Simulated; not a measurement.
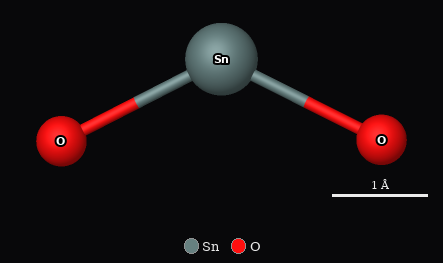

Figure 1. The input geometry (ball-and-stick view, seen on its broad side). Sticks mark near contacts.

## SnO2 (charge −1): molecular dynamics

The run: molecular dynamics of SnO2, charge −1, multiplicity 2. Method and program: UKS BLYP-d3bjatm/def2-SVP.

The geometry comes from this level: r2SCAN-D4/def2-TZVPD.

**The input**
```yaml
crystal:
  periodic: [false, false, false]
  atoms:
    - {symbol: Sn, position_ang: [-0.394272, 0.413146, -0.008631]}
    - {symbol: O, position_ang: [1.421549, 0.964137, 0.111224]}
    - {symbol: O, position_ang: [-1.027278, -1.377283, -0.102593]}
basis:
  gaussian: {orbitals: def2-SVP}
total_charge: -1
magnetization: {spin_polarized: true, initial_magnetization: 1}
hamiltonian: {xc: {name: BLYP}, dispersion: d3bjatm}
md: {timestep: 0.5 fs, n_steps: 15, ensemble: nvt_nose_hoover, temperature: 1000, initial_velocities: maxwell_boltzmann, seed: 823}
scf: {omitted_lower_state_checks: [starts]}
```

Launched with:
```bash
dft run in.yaml --threads 4 --pin off --events-out ev --progress --plain --max-ram 3916MiB
```

**The program's output**
```
Functional definition: BLYP
  name "BLYP"
  cite "Becke, Phys. Rev. A 38, 3098 (1988) doi:10.1103/PhysRevA.38.3098"
  cite "Lee, Yang & Parr, Phys. Rev. B 37, 785 (1988) doi:10.1103/PhysRevB.37.785"
  parameter beta = 0.0042
  parameter a = 0.04918
  parameter b = 0.132
  parameter c = 0.2533
  parameter d = 0.349
  exchange = b88_x(beta = beta)
  correlation = lyp_c(a = a, b = b, c = c, d = d)
these checks for a lower state are left out or cut short: starts
577 factors; their error is unknown
mean field evaluation 1: about -9917.9668 eV, gradient 2.0e1 eV
mean field evaluation 2: about -9891.6632 eV, gradient 7.7e1 eV
mean field evaluation 4: about -9919.8208 eV, gradient 2.2e0 eV
mean field evaluation 8: about -9919.8457 eV, gradient 1.4e-2 eV
mean field evaluation 16: about -9919.8395 eV, gradient 3.8e-5 eV
mean field -9919.83953106 eV, -364.5473788578 hartree, gradient 3.8e-5 eV, S^2 0.754079; 0 other end points of the search recorded, 0 dependent functions left out
the calculation of the forces begins
reference -9919.83977853 eV, -364.5473879519 hartree; 20, 19 occupied and 34, 35 virtual orbitals, 577 factors
md step     0: t =     0.00 fs  T =  1000.0 K  F+E_penalty+E_count = -9919.93996439 eV  E_kin = 0.129260 eV  conserved = -9919.81070439 eV  (28 SCF iters)
these checks for a lower state are left out or cut short: starts, cluster_reference, orbital_swaps, neighbouring_geometries, increment
577 factors; their error is unknown
mean field -9919.83247044 eV, -364.5471193846 hartree, gradient 6.8e-5 eV, S^2 0.754010; 0 other end points of the search recorded, 0 dependent functions left out
[... from here on the field's lines of each further geometry are left out, up to the last ...]
md step     1: t =     0.50 fs  T =   945.5 K  F+E_penalty+E_count = -9919.93291254 eV  E_kin = 0.122215 eV  conserved = -9919.81069721 eV  (31 SCF iters)
md step     2: t =     1.00 fs  T =   893.2 K  F+E_penalty+E_count = -9919.92614720 eV  E_kin = 0.115457 eV  conserved = -9919.81069014 eV  (31 SCF iters)
md step     3: t =     1.50 fs  T =   844.0 K  F+E_penalty+E_count = -9919.91977993 eV  E_kin = 0.109098 eV  conserved = -9919.81068356 eV  (31 SCF iters)
md step     4: t =     2.00 fs  T =   798.7 K  F+E_penalty+E_count = -9919.91391563 eV  E_kin = 0.103241 eV  conserved = -9919.81067751 eV  (31 SCF iters)
md step     5: t =     2.50 fs  T =   758.0 K  F+E_penalty+E_count = -9919.90865061 eV  E_kin = 0.097984 eV  conserved = -9919.81067214 eV  (29 SCF iters)
md step     6: t =     3.00 fs  T =   722.7 K  F+E_penalty+E_count = -9919.90407030 eV  E_kin = 0.093412 eV  conserved = -9919.81066758 eV  (29 SCF iters)
md step     7: t =     3.50 fs  T =   693.2 K  F+E_penalty+E_count = -9919.90024720 eV  E_kin = 0.089597 eV  conserved = -9919.81066393 eV  (28 SCF iters)
md step     8: t =     4.00 fs  T =   670.0 K  F+E_penalty+E_count = -9919.89723922 eV  E_kin = 0.086598 eV  conserved = -9919.81066129 eV  (28 SCF iters)
md step     9: t =     4.50 fs  T =   653.4 K  F+E_penalty+E_count = -9919.89508824 eV  E_kin = 0.084456 eV  conserved = -9919.81065971 eV  (28 SCF iters)
md step    10: t =     5.00 fs  T =   643.6 K  F+E_penalty+E_count = -9919.89381920 eV  E_kin = 0.083196 eV  conserved = -9919.81065924 eV  (28 SCF iters)
md step    11: t =     5.50 fs  T =   640.8 K  F+E_penalty+E_count = -9919.89343948 eV  E_kin = 0.082825 eV  conserved = -9919.81065988 eV  (28 SCF iters)
md step    12: t =     6.00 fs  T =   644.7 K  F+E_penalty+E_count = -9919.89393878 eV  E_kin = 0.083334 eV  conserved = -9919.81066162 eV  (27 SCF iters)
md step    13: t =     6.50 fs  T =   655.2 K  F+E_penalty+E_count = -9919.89528946 eV  E_kin = 0.084695 eV  conserved = -9919.81066440 eV  (27 SCF iters)
md step    14: t =     7.00 fs  T =   672.0 K  F+E_penalty+E_count = -9919.89744728 eV  E_kin = 0.086864 eV  conserved = -9919.81066814 eV  (27 SCF iters)
the calculation of the forces begins
reference -9919.80042042 eV, -364.5459415681 hartree; 20, 19 occupied and 34, 35 virtual orbitals, 577 factors
these checks for a lower state are left out or cut short: starts
577 factors; their error is unknown
mean field -9919.80017485 eV, -364.5459325437 hartree, gradient 2.3e-5 eV, S^2 0.753586; 0 other end points of the search recorded, 0 dependent functions left out
the calculation of the forces begins
reference -9919.80042042 eV, -364.5459415681 hartree; 20, 19 occupied and 34, 35 virtual orbitals, 577 factors
md step    15: t =     7.50 fs  T =   694.6 K  F+E_penalty+E_count = -9919.90035254 eV  E_kin = 0.089781 eV  conserved = -9919.81067276 eV  (15 SCF iters)
```

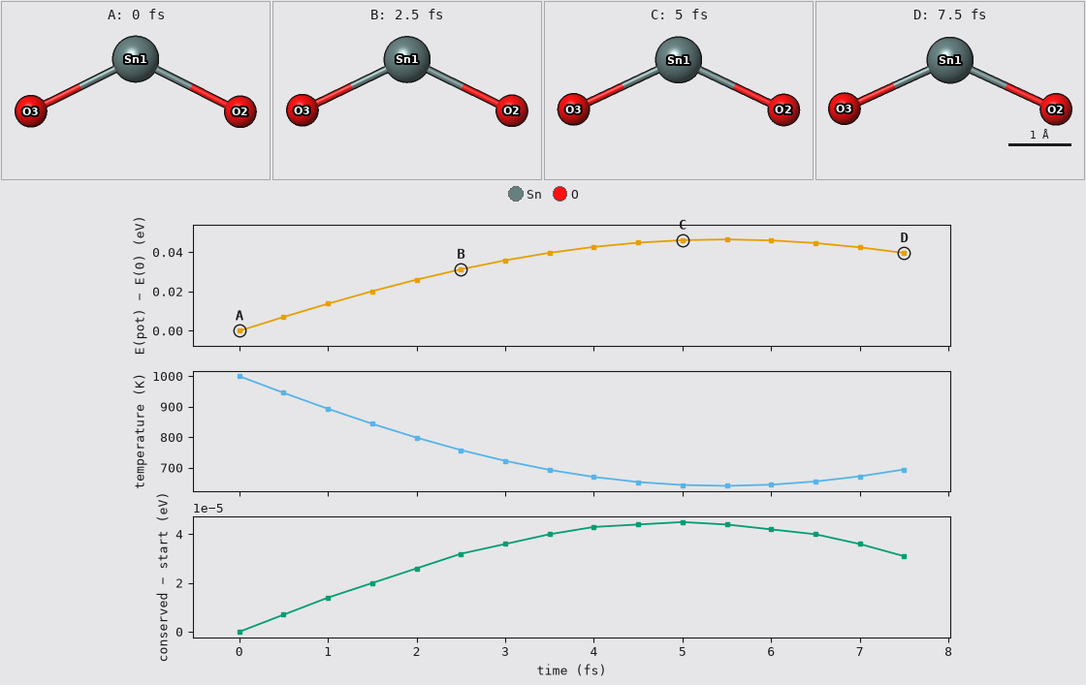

Figure 2. Frames of the molecular dynamics (ball-and-stick, seen on its broad side) above the curves, on which the letters mark them. The trajectory kept here has 16 frames over 7.5 fs. The temperature starts at 1000 K, ranges from 641 to 1000 K and averages 659 K over the second half. The potential energy ends 0.040 eV above its first value. The conserved quantity stays within 4.5e-05 eV. After an unweighted best fit of the last frame on the first, the root-mean-square displacement is 0.03 Å.

```
Total energy: -9919.90059810 eV, -364.5496230301 hartree
Atom 0 at    -0.386092     0.403872    -0.008475 Å, force    -0.996629     1.216555    -0.016195 eV/Å
Atom 1 at     1.404287     1.009789     0.111746 Å, force     1.465779     0.355566     0.093838 eV/Å
Atom 2 at    -1.070711    -1.354120    -0.104273 Å, force    -0.469149    -1.572120    -0.077643 eV/Å
Dipole moment:    -0.273017     0.282306    -0.006100 e Å
Checks for a lower state left out: starts
```

**Trajectory as extended XYZ (Å, eV, eV/Å), 16 frames, from step=0 to step=15**
```
3
Properties=species:S:1:pos:R:3:forces:R:3 step=0 time_fs=0.0 energy=-9919.93996 temperature=1000.0
Sn   -0.3943    0.4131   -0.0086   -0.8777   0.9197  -0.0192
O     1.4215    0.9641    0.1112    1.2669   0.3318   0.0819
O    -1.0273   -1.3773   -0.1026   -0.3892  -1.2516  -0.0627
3
Properties=species:S:1:pos:R:3:forces:R:3 step=1 time_fs=0.5 energy=-9919.93291 temperature=945.5
Sn   -0.3936    0.4124   -0.0086   -0.9158   0.9727  -0.0196
O     1.4188    0.9668    0.1112    1.3270   0.3478   0.0858
O    -1.0297   -1.3741   -0.1026   -0.4112  -1.3205  -0.0662
3
Properties=species:S:1:pos:R:3:forces:R:3 step=2 time_fs=1.0 energy=-9919.92615 temperature=893.2
Sn   -0.3929    0.4116   -0.0086   -0.9500   1.0219  -0.0199
O     1.4163    0.9695    0.1111    1.3816   0.3623   0.0893
O    -1.0321   -1.3712   -0.1027   -0.4316  -1.3841  -0.0694
3
Properties=species:S:1:pos:R:3:forces:R:3 step=3 time_fs=1.5 energy=-9919.91978 temperature=844.0
Sn   -0.3923    0.4109   -0.0086   -0.9801   1.0669  -0.0202
O     1.4140    0.9722    0.1111    1.4302   0.3750   0.0925
O    -1.0347   -1.3685   -0.1027   -0.4501  -1.4420  -0.0723
3
Properties=species:S:1:pos:R:3:forces:R:3 step=4 time_fs=2.0 energy=-9919.91392 temperature=798.7
Sn   -0.3916    0.4102   -0.0086   -1.0059   1.1076  -0.0203
O     1.4119    0.9750    0.1110    1.4725   0.3860   0.0952
O    -1.0373   -1.3660   -0.1028   -0.4666  -1.4936  -0.0749
3
Properties=species:S:1:pos:R:3:forces:R:3 step=5 time_fs=2.5 energy=-9919.90865 temperature=758.0
Sn   -0.3910    0.4095   -0.0086   -1.0273   1.1436  -0.0203
O     1.4101    0.9779    0.1110    1.5080   0.3949   0.0975
O    -1.0399   -1.3637   -0.1029   -0.4807  -1.5385  -0.0772
3
Properties=species:S:1:pos:R:3:forces:R:3 step=6 time_fs=3.0 energy=-9919.90407 temperature=722.7
Sn   -0.3904    0.4088   -0.0086   -1.0442   1.1747  -0.0202
O     1.4084    0.9808    0.1110    1.5366   0.4017   0.0993
O    -1.0427   -1.3616   -0.1029   -0.4924  -1.5764  -0.0791
3
Properties=species:S:1:pos:R:3:forces:R:3 step=7 time_fs=3.5 energy=-9919.90025 temperature=693.2
Sn   -0.3899    0.4081   -0.0085   -1.0565   1.2008  -0.0201
O     1.4070    0.9838    0.1111    1.5581   0.4062   0.1007
O    -1.0455   -1.3598   -0.1030   -0.5015  -1.6070  -0.0806
3
Properties=species:S:1:pos:R:3:forces:R:3 step=8 time_fs=4.0 energy=-9919.89724 temperature=670.0
Sn   -0.3893    0.4075   -0.0085   -1.0643   1.2215  -0.0198
O     1.4059    0.9868    0.1111    1.5722   0.4085   0.1015
O    -1.0484   -1.3582   -0.1032   -0.5079  -1.6300  -0.0817
3
Properties=species:S:1:pos:R:3:forces:R:3 step=9 time_fs=4.5 energy=-9919.89509 temperature=653.4
Sn   -0.3888    0.4069   -0.0085   -1.0675   1.2369  -0.0195
O     1.4049    0.9899    0.1111    1.5788   0.4083   0.1019
O    -1.0513   -1.3569   -0.1033   -0.5113  -1.6452  -0.0824
3
Properties=species:S:1:pos:R:3:forces:R:3 step=10 time_fs=5.0 energy=-9919.89382 temperature=643.6
Sn   -0.3883    0.4064   -0.0085   -1.0662   1.2469  -0.0191
O     1.4042    0.9931    0.1112    1.5781   0.4057   0.1018
O    -1.0544   -1.3558   -0.1034   -0.5119  -1.6525  -0.0827
3
Properties=species:S:1:pos:R:3:forces:R:3 step=11 time_fs=5.5 energy=-9919.89344 temperature=640.8
Sn   -0.3878    0.4058   -0.0085   -1.0605   1.2514  -0.0186
O     1.4038    0.9963    0.1113    1.5699   0.4006   0.1011
O    -1.0575   -1.3550   -0.1036   -0.5094  -1.6520  -0.0825
3
Properties=species:S:1:pos:R:3:forces:R:3 step=12 time_fs=6.0 energy=-9919.89394 temperature=644.7
Sn   -0.3873    0.4053   -0.0085   -1.0505   1.2505  -0.0181
O     1.4036    0.9996    0.1114    1.5544   0.3930   0.1000
O    -1.0607   -1.3544   -0.1037   -0.5039  -1.6435  -0.0819
3
Properties=species:S:1:pos:R:3:forces:R:3 step=13 time_fs=6.5 energy=-9919.89529 temperature=655.2
Sn   -0.3869    0.4048   -0.0085   -1.0364   1.2444  -0.0175
O     1.4036    1.0029    0.1115    1.5317   0.3829   0.0984
O    -1.0639   -1.3541   -0.1039   -0.4953  -1.6273  -0.0809
3
Properties=species:S:1:pos:R:3:forces:R:3 step=14 time_fs=7.0 energy=-9919.89745 temperature=672.0
Sn   -0.3865    0.4043   -0.0085   -1.0184   1.2330  -0.0169
O     1.4038    1.0063    0.1116    1.5021   0.3704   0.0964
O    -1.0673   -1.3540   -0.1041   -0.4837  -1.6034  -0.0795
3
Properties=species:S:1:pos:R:3:forces:R:3 step=15 time_fs=7.5 energy=-9919.90035 temperature=694.6
Sn   -0.3861    0.4039   -0.0085   -0.9966   1.2166  -0.0162
O     1.4043    1.0098    0.1117    1.4658   0.3556   0.0938
O    -1.0707   -1.3541   -0.1043   -0.4691  -1.5721  -0.0776
```

**Summary**

```json
{"quantity": "outcome", "value": "finished"}
{"quantity": "mean temperature over the second half", "value": "659 K"}
{"quantity": "trajectory", "value": "15 steps, 7.5 fs"}
{"quantity": "ensemble", "value": "nvt_nose_hoover"}
{"quantity": "temperature in the input", "value": "1000 K"}
{"quantity": "time step", "value": "0.5 fs"}
{"quantity": "potential energy (last step)", "value": "−9919.9006 eV"}
{"quantity": "mean-field energy (last step)", "value": "−9919.8004 eV"}
{"quantity": "dispersion energy (last step)", "value": "−0.1002 eV"}
{"quantity": "⟨S²⟩ (last step)", "value": "0.754"}
{"quantity": "SCF solution under orbital rotations (last step)", "value": "stable"}
{"quantity": "largest force (length of the vector) (last step)", "value": "1.642 eV/Å"}
{"quantity": "hardware", "value": "4 threads of Intel Xeon @ 2.90GHz, 15 GiB of memory available, shared host"}
{"quantity": "wall time", "value": "6 s (CPU time 19 s)"}
{"quantity": "peak memory", "value": "0.28 GiB"}
```

So short a trajectory is not equilibrated. The temperature stays far from the 1000 K of the thermostat over the second half: the run isn't equilibrated.
